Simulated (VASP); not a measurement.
# How the atoms of NbAs₂ vibrate

NbAs₂ in the monoclinic space group C2/m. Drawn are two of the zone-centre modes. The arrows give direction and relative size of each atom's displacement. Modes computed with PBE in VASP (10 × 10 × 10 k-points), at the computed lattice constants.

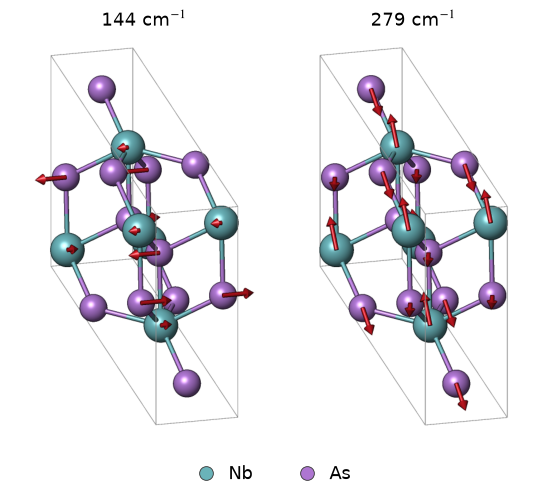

- The mode at 144 cm⁻¹: As has 86 % of the kinetic energy.
- The mode at 279 cm⁻¹: Nb has 55 % of the kinetic energy.

The run (VASP, finite displacements, PBE, NbAs2, 6 atoms, k-mesh 10×10×10, cutoff 450 eV) took 11 min on 8 MPI ranks of AMD EPYC 9R45 (Zen 5), shared host.
